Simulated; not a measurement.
## Single-point calculation of SiH3SeO (charge −1)

- system: SiH3SeO, charge −1
- method: RKS r2SCAN-D4/def2-TZVPPD

The geometry comes from this level: PBE0-D4/def2-TZVPD.

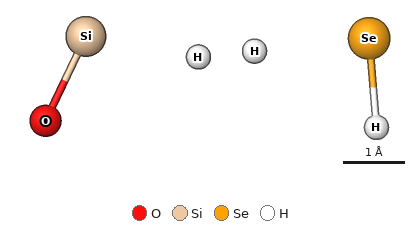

The structure as given in the input (ball-and-stick view, seen on its broad side). Bond lengths as drawn: H–Se 1.47 Å and O–Si 1.54 Å.

### Input file
```yaml
crystal:
  periodic: [false, false, false]
  atoms:
    - {symbol: O, position_ang: [-0.949560, -0.508294, -2.164213]}
    - {symbol: Si, position_ang: [-1.381641, -0.761103, -0.713097]}
    - {symbol: Se, position_ang: [1.913973, 0.044876, 2.490135]}
    - {symbol: H, position_ang: [0.138172, -0.354188, 0.327511]}
    - {symbol: H, position_ang: [2.946211, 0.452320, 1.526971]}
    - {symbol: H, position_ang: [0.724718, -0.221836, 1.034324]}
basis:
  gaussian: {orbitals: "def2-TZVPPD.json"}
total_charge: -1
hamiltonian: {xc: r2scan, dispersion: d4}
```

Command:
```bash
dft run in.yaml --threads 2 --pin off --events-out ev --progress --plain --max-ram 4352MiB
```

### What the program printed
```
Functional definition: r2SCAN
  name "r2SCAN"
  cite "Furness, Kaplan, Ning, Perdew & Sun, J. Phys. Chem. Lett. 11, 8208 (2020) doi:10.1021/acs.jpclett.0c02405"
  cite "Furness, Kaplan, Ning, Perdew & Sun, J. Phys. Chem. Lett. 11, 9248 (2020) doi:10.1021/acs.jpclett.0c03077"
  parent r2scan
  parameter k0 = 0.174
  parameter k1 = 0.065
  parameter a1 = 4.9479
  exchange = r2scan_x(k0 = k0, k1 = k1, a1 = a1)
  correlation = r2scan_c
1089 factors; their error is unknown
mean field evaluation 1: about -75321.0881 eV, gradient 3.3e1 eV
mean field evaluation 2: about -75285.0471 eV, gradient 1.3e2 eV
mean field evaluation 4: about -75322.9631 eV, gradient 9.6e0 eV
mean field evaluation 8: about -75323.3237 eV, gradient 5.2e-2 eV
mean field evaluation 16: about -75323.2965 eV, gradient 5.8e-5 eV
mean field -75323.29651681 eV, -2768.0800910288 hartree, gradient 1.1e-5 eV, S^2 0.000000; 0 other end points of the search recorded, 0 dependent functions left out
reference -75323.29653786 eV, -2768.0800918023 hartree; 30, 30 occupied and 166, 166 virtual orbitals, 1089 factors
Total energy: -75323.32739419 eV, -2768.0812257515 hartree
```

### Summary

| quantity | value |
| --- | --- |
| outcome | converged |
| total energy | −75323.3274 eV |
| mean-field energy | −75323.2965 eV |
| dispersion energy | −0.0309 eV |
| SCF solution under orbital rotations | stable |
| hardware | 2 threads of Arm Neoverse V1, 95 GiB of memory available, shared host |
| wall time | 6.5 s (CPU time 12 s) |
| peak memory | 0.42 GiB |
